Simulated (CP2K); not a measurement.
# C4H6 (methylenecyclopropane) at revPBE-D3(BJ)/TZV2P-MOLOPT-PBE-GTH (core potential)

Aim: the energy change on altering one bond length of C4H6 (methylenecyclopropane) at revPBE-D3(BJ)/TZV2P-MOLOPT-PBE-GTH (core potential), from 2 runs. 

The calculation is run with CP2K 2026.2.

**Experimental background.**

From NIST CCCBDB, for the gas: dipole moment 0.4 D.

How close the calculation comes is told below.

## Step 1: Starting point

C4H6 has 10 atoms, charge 0, and is taken as a singlet. As SMILES, `C=C1CC1`. The coordinates come from a PBE0-D4/def2-TZVP relaxation.

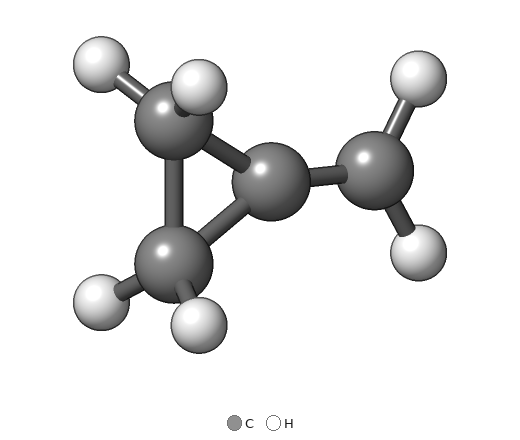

Viewed from a chosen angle; carbon grey, hydrogen white.

## Step 2: A single-point energy at revPBE-D3(BJ)/TZV2P-MOLOPT-PBE-GTH (core potential)

qs.inp reads:

```
&FORCE_EVAL
  METHOD QS
  &DFT
    BASIS_SET_FILE_NAME BASIS_MOLOPT_UZH
    POTENTIAL_FILE_NAME POTENTIAL_UZH
    CHARGE 0
    MULTIPLICITY 1
    ! Quickstep
    &QS
      METHOD GPW
      EPS_DEFAULT 1.0E-10
    &END QS
    &MGRID
      CUTOFF 400
      REL_CUTOFF 50
      NGRIDS 4
    &END MGRID
    &POISSON
      PERIODIC NONE
      POISSON_SOLVER MULTIPOLE
    &END POISSON
    ! SCF settings
    &SCF
      SCF_GUESS ATOMIC
      EPS_SCF 1.0E-06
      MAX_SCF 100
      ADDED_MOS 10
      &DIAGONALIZATION
        ALGORITHM STANDARD
      &END DIAGONALIZATION
      &MIXING
        METHOD BROYDEN_MIXING
        ALPHA 0.4
        NBUFFER 4
      &END MIXING
    &END SCF
    &XC
      &XC_FUNCTIONAL
        &PBE
          PARAMETRIZATION REVPBE
        &END PBE
      &END XC_FUNCTIONAL
      &VDW_POTENTIAL
        POTENTIAL_TYPE PAIR_POTENTIAL
        &PAIR_POTENTIAL
          TYPE DFTD3(BJ)
          PARAMETER_FILE_NAME dftd3.dat
          REFERENCE_FUNCTIONAL revPBE
          R_CUTOFF 15
        &END PAIR_POTENTIAL
      &END VDW_POTENTIAL
    &END XC
    ! extra output
    &PRINT
      &MOMENTS
        PERIODIC F
        REFERENCE COM
        MAX_MOMENT 1
      &END MOMENTS
      &MO ON
        ENERGIES T
        OCCUPATION_NUMBERS T
        NDIGITS 6
        &EACH
          QS_SCF 0
        &END EACH
        ADD_LAST NUMERIC
      &END MO
      &HIRSHFELD OFF
      &END HIRSHFELD
    &END PRINT
  &END DFT
  ! structure
  &SUBSYS
    &CELL
      ABC [angstrom] 10.4 10.7 10.5
      PERIODIC NONE
    &END CELL
    &COORD
      C     -1.246550     0.749310    -0.827290
      C     -0.267200     0.160900    -0.177320
      C      0.559730    -1.024530     0.014480
      C      0.756050     0.233700     0.858730
      H     -1.784520     0.237140    -1.617880
      H     -1.546990     1.765000    -0.593050
      H      0.122140    -1.892780     0.496620
      H      1.316520    -1.257730    -0.727620
      H      1.642590     0.831980     0.674530
      H      0.448240     0.197000     1.898790
    &END COORD
    &TOPOLOGY
      &CENTER_COORDINATES
      &END CENTER_COORDINATES
    &END TOPOLOGY
    &KIND C
      BASIS_SET TZV2P-MOLOPT-PBE-GTH-q4
      POTENTIAL GTH-PBE-q4
    &END KIND
    &KIND H
      BASIS_SET TZV2P-MOLOPT-PBE-GTH-q1
      POTENTIAL GTH-PBE-q1
    &END KIND
  &END SUBSYS
&END FORCE_EVAL

&GLOBAL
  PROJECT_NAME qs
  RUN_TYPE ENERGY
  PRINT_LEVEL MEDIUM
&END GLOBAL
```

Launch:

```bash
$ OMP_NUM_THREADS=1 cp2k.psmp -i qs.inp -o qs.out
```

Output:

```text
CP2K| version string:                                       CP2K version 2026.2
[...]
 GLOBAL| Method name                                                        CP2K
[...]
 GLOBAL| Run type                                                         ENERGY
[...]
 DFT| Spin restricted Kohn-Sham (RKS) calculation                            RKS
 DFT| Multiplicity                                                             1
[...]
 DFT| Charge                                                                   0
[...]
 FUNCTIONAL| PBE:
[...]
 QS| Method:                                                                 GPW
[...]
 QS| Density cutoff [a.u.]:                                                200.0
[...]
 QS| Relative density cutoff [a.u.]:                                        25.0
[...]
                             - Atoms:                                         10
[...]
                             - Spherical basis functions:                    200
[...]
 Number of electrons:                                                         22
[...]
     1 NoMix/Diag. 0.40E+00    1.2     0.77130708       -25.8180379691 -2.58E+01
[...]
    23 Broy./Diag. 0.40E+00    1.4     0.00000057       -26.3115942079 -9.05E-07
  *** SCF run converged in    23 steps ***
[...]
  Overlap energy of the core charge distribution:               0.00000367912581
  Self energy of the core charge distribution:                -61.76468555576952
  Core Hamiltonian energy:                                     19.81207177423569
  Hartree energy:                                              24.83939988321121
  Exchange-correlation energy:                                 -9.18225792008900
  Dispersion energy:                                           -0.01612606858199
  Total energy:                                               -26.31159420786780
[...]
                     Mulliken Population Analysis
 #  Atom  Element  Kind  Atomic population                           Net charge
       1     C        1          4.097133                             -0.097133
       2     C        1          3.805103                              0.194897
       3     C        1          3.952390                              0.047610
       4     C        1          3.952732                              0.047268
       5     H        2          1.011608                             -0.011608
       6     H        2          1.011577                             -0.011577
       7     H        2          1.042302                             -0.042302
       8     H        2          1.042462                             -0.042462
       9     H        2          1.042312                             -0.042312
      10     H        2          1.042380                             -0.042380
 # Total charge                             22.000000                 -0.000000
[...]
  Dipole moment [Debye]
    X=  0.3491052E+00 Y= -0.2100340E+00 Z=  0.2333528E+00  Total=      0.4695128
 ENERGY| Total FORCE_EVAL ( QS ) energy [hartree]            -26.311594207867799
[...]
```

Run time: 35 s. Hardware: 1 thread of Arm Neoverse V2, shared host; peak memory 1.3 GiB.

## Step 3: The distorted shape, same level

qs.inp reads:

```
&GLOBAL
 PROJECT qs
 RUN_TYPE ENERGY
 PRINT_LEVEL MEDIUM
&END

&FORCE_EVAL
 METHOD Quickstep
 &DFT
  BASIS_SET_FILE_NAME BASIS_MOLOPT_UZH
  POTENTIAL_FILE_NAME POTENTIAL_UZH
  &QS
   METHOD GPW
   EPS_DEFAULT 1.0E-10
  &END
  # plane-wave cutoff in Ry
  &MGRID
   CUTOFF 400
   REL_CUTOFF 50
   NGRIDS 4
  &END
  &POISSON
   PERIODIC NONE
   POISSON_SOLVER MULTIPOLE
  &END
  # self-consistent field
  &SCF
   SCF_GUESS ATOMIC
   EPS_SCF 1.0E-06
   MAX_SCF 150
   ADDED_MOS 10
   &DIAGONALIZATION
    ALGORITHM STANDARD
   &END
   &MIXING
    METHOD PULAY_MIXING
    ALPHA 0.4
    NBUFFER 4
   &END
  &END
  &XC
   &XC_FUNCTIONAL
    &PBE
     PARAMETRIZATION REVPBE
    &END
   &END
   &VDW_POTENTIAL
    POTENTIAL_TYPE PAIR_POTENTIAL
    &PAIR_POTENTIAL
     TYPE DFTD3(BJ)
     PARAMETER_FILE_NAME dftd3.dat
     REFERENCE_FUNCTIONAL revPBE
     R_CUTOFF 15
    &END
   &END
  &END
  &PRINT
   &MOMENTS
    PERIODIC F
    REFERENCE COM
    MAX_MOMENT 1
   &END
   &MO ON
    ENERGIES T
    OCCUPATION_NUMBERS T
    NDIGITS 6
    &EACH
     QS_SCF 0
    &END
    ADD_LAST NUMERIC
   &END
   &HIRSHFELD OFF
   &END
  &END
 &END
 # atoms, cell and kinds
 &SUBSYS
  &CELL
   ABC 10.4 10.9 10.5
   PERIODIC NONE
  &END
  &COORD
   C      4.024415     6.393419     4.282255
   C      5.003765     5.805009     4.932225
   C      5.830695     4.619579     5.124025
   C      6.027015     5.877809     5.968275
   H      3.486445     5.881249     3.491665
   H      3.723975     7.409109     4.516495
   H      5.261846     3.490891     5.750787
   H      6.587485     4.386379     4.381925
   H      6.913555     6.476089     5.784075
   H      5.719205     5.841109     7.008335
  &END
  &KIND C
   BASIS_SET TZV2P-MOLOPT-PBE-GTH-q4
   POTENTIAL GTH-PBE-q4
  &END
  &KIND H
   BASIS_SET TZV2P-MOLOPT-PBE-GTH-q1
   POTENTIAL GTH-PBE-q1
  &END
 &END
&END
```

Launch:

```bash
$ OMP_NUM_THREADS=1 cp2k.psmp qs.inp > qs.out
```

Output:

```text
CP2K| version string:                                       CP2K version 2026.2
[...]
 GLOBAL| Method name                                                        CP2K
[...]
 GLOBAL| Run type                                                         ENERGY
[...]
 DFT| Spin restricted Kohn-Sham (RKS) calculation                            RKS
 DFT| Multiplicity                                                             1
[...]
 DFT| Charge                                                                   0
[...]
 FUNCTIONAL| PBE:
[...]
 QS| Method:                                                                 GPW
[...]
 QS| Density cutoff [a.u.]:                                                200.0
[...]
 QS| Relative density cutoff [a.u.]:                                        25.0
[...]
                             - Atoms:                                         10
[...]
                             - Spherical basis functions:                    200
[...]
 Number of electrons:                                                         22
[...]
     1 NoMix/Diag. 0.40E+00    1.2     0.77703593       -25.7770379577 -2.58E+01
[...]
    28 Pulay/Diag. 0.40E+00    1.5     0.00000049       -26.2771818184 -2.36E-06
  *** SCF run converged in    28 steps ***
[...]
  Overlap energy of the core charge distribution:               0.00000331395784
  Self energy of the core charge distribution:                -61.76468555576952
  Core Hamiltonian energy:                                     19.57716814852036
  Hartree energy:                                              25.02024795525477
  Exchange-correlation energy:                                 -9.09335321172176
  Dispersion energy:                                           -0.01656246862718
  Total energy:                                               -26.27718181838549
[...]
                     Mulliken Population Analysis
 #  Atom  Element  Kind  Atomic population                           Net charge
       1     C        1          4.088424                             -0.088424
       2     C        1          3.847357                              0.152643
       3     C        1          3.916582                              0.083418
       4     C        1          3.984399                              0.015601
       5     H        2          1.009065                             -0.009065
       6     H        2          1.012576                             -0.012576
       7     H        2          1.034170                             -0.034170
       8     H        2          1.033860                             -0.033860
       9     H        2          1.042024                             -0.042024
      10     H        2          1.031544                             -0.031544
 # Total charge                             22.000000                 -0.000000
[...]
  Dipole moment [Debye]
    X=  0.3487527E+00 Y=  0.9139051E-01 Z=  0.1453758E+00  Total=      0.3887349
 ENERGY| Total FORCE_EVAL ( QS ) energy [hartree]            -26.277181818385493
[...]
```

It took 41 s on 1 thread of Arm Neoverse V2, shared host; peak memory 1.2 GiB.

## Step 4: Summary of results

Level: revPBE-D3(BJ)/TZV2P-MOLOPT-PBE-GTH (core potential).

| quantity | value |
| --- | --- |
| first shape: total energy | -26.31159 Eh |
| first shape: dipole moment | 0.47 D |
| first shape: HOMO energy | -6.20 eV |
| first shape: LUMO energy | -0.70 eV |
| first shape: HOMO–LUMO gap | 5.49 eV |
| first shape: dispersion energy | -42.34 kJ/mol |
| distorted shape: total energy | -26.27718 Eh |
| distorted shape: dipole moment | 0.39 D |
| distorted shape: HOMO energy | -6.24 eV |
| distorted shape: LUMO energy | -1.12 eV |
| distorted shape: HOMO–LUMO gap | 5.12 eV |
| distorted shape: dispersion energy | -43.48 kJ/mol |
| energy change with the C3–H7 bond stretched from 1.085 to 1.411 Å | 0.936 eV |

In words: With the C3–H7 bond stretched from 1.085 to 1.411 Å the energy rises by 0.94 eV (21.6 kcal/mol). The first shape isn't relaxed at this level, so the change isn't measured from a minimum. The measured dipole moment is 0.40 D (NIST CCCBDB); the computed value is 0.07 D (17 %) too high.
